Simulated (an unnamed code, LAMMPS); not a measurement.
# Settings and their price: glassy 45P2O5-55ZnO (mol %) (85 atoms)

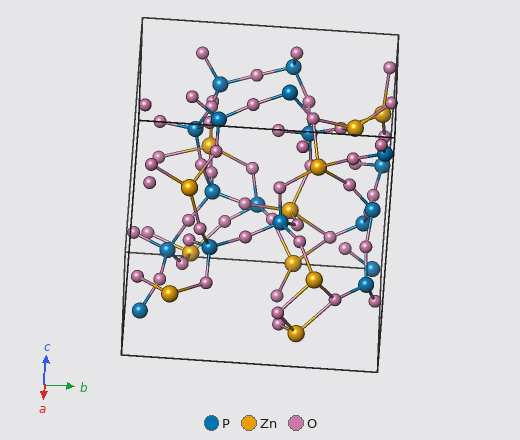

The cell (phosphorus blue, zinc orange, oxygen pink). Bonds to atoms that aren't drawn are left out.

Density of this cell: 3.06 g/cm³. The cell holds 85 atoms: 18 P, 11 Zn and 56 O. Cell: a = 10.560 Å, b = 10.560 Å, c = 10.560 Å, α = 90.0°, β = 90.0°, γ = 90.0°. 85 atoms (18 P, 11 Zn, 56 O) placed at random at 3.06 g/cm³, melted at 4000 K for 10 ps at fixed volume with the Morse and Coulomb pair potential with partial charges (Pedone, Malavasi, Menziani, Cormack and Segre, J. Phys. Chem. B 110, 11780 (2006)). Quenched from 4000 K to 300 K at 500 K/ps and fixed volume, held 10 ps at zero pressure, then minimised at fixed cell.

Geometry: as built.

Reference run: Kohn-Sham DFT, PBE, PAW (set soft_2), plane waves (unnamed code), cutoff 420 eV, Γ point, gaussian smearing of 0.05 eV.

- r.m.s. force component: 1.158 eV/Å
- pressure: 2.66 GPa
- gap (highest filled to lowest empty level): 1.553 eV
- SCF cycles: 11
- time: 4.8 s on 8 threads of AMD EPYC 9R45, shared host

Q: Estimate how much each variant changes the results, and its time and memory.
- support functions low
- functional RPBE
- cutoff 200 eV
- JTH PAW set (1380 eV)

Differences are against the plane-wave reference (Kohn-Sham DFT, PBE, PAW (set soft_2), plane waves), whose r.m.s. force component is 1.16 eV/Å. Energies are set beside the reference only for runs with its functional, potentials and electron count. The program adds a Pulay correction for the finite basis to its stress, so pressure follows the cutoff otherwise than in a code without one. Times are for 8 threads of AMD EPYC 9R45, shared host. The reference's time includes grids, which some other runs skip.

```
                  run  Δ force, r.m.s. (meV/Å)  share of r.m.s. force (%)  Δ energy (meV/atom)  Δ pressure (GPa)  Δ gap (eV)  cycles   time  host memory (GiB)
            reference                        -                          -                    -                 -           -      11  4.8 s                1.6
support functions low                     1.38                      0.119                -5.88            0.0083       0.001      15   48 s                2.8
      functional RPBE                     63.4                       5.47                    -              3.31      0.0458      11  3.9 s                1.6
        cutoff 200 eV                      645                       55.7                 5531             0.474      -0.295      11  2.1 s               0.79
JTH PAW set (1380 eV)                     65.6                       5.66                    -             0.222     -0.0299      14   64 s                9.2
```

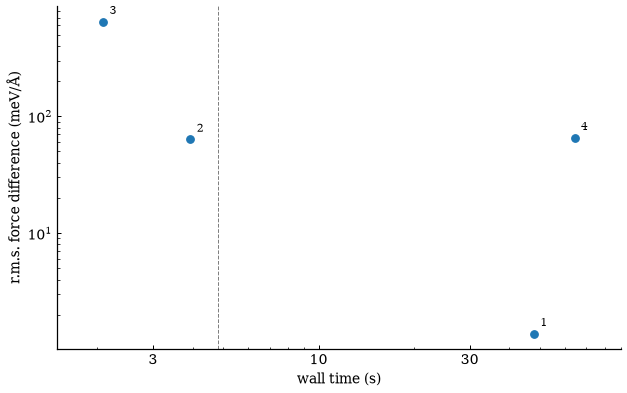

Force difference from the reference against wall time; the dashed line marks the reference's time. Points: 1 support functions low; 2 functional RPBE; 3 cutoff 200 eV; 4 JTH PAW set (1380 eV).

Among the changes of functional, dispersion, potentials or spin set against this reference, JTH PAW set (1380 eV) moves the forces most, by 66 meV/Å r.m.s. (5.7 %). Among numerical settings the force difference runs from 1.4 meV/Å (support functions low) to 645 meV/Å (cutoff 200 eV). At 85 atoms the run with support functions low takes roughly 10.0 times the time of plane waves (whose run also made extra analyses, so the like-for-like ratio is larger), in 15 SCF cycles against 11. Differences between support functions and plane waves include what basis error the plane-wave run still has. 

[Logs are printed without paths, hosts, clocks, repeated set-up lines and the standing remarks that a program may print on its own settings, such as how far it seeks lower states.]

[Hosts, paths, dates, database ids (printed as entryN), source tags and the programs' standing remarks are cut or masked in the printed files.]
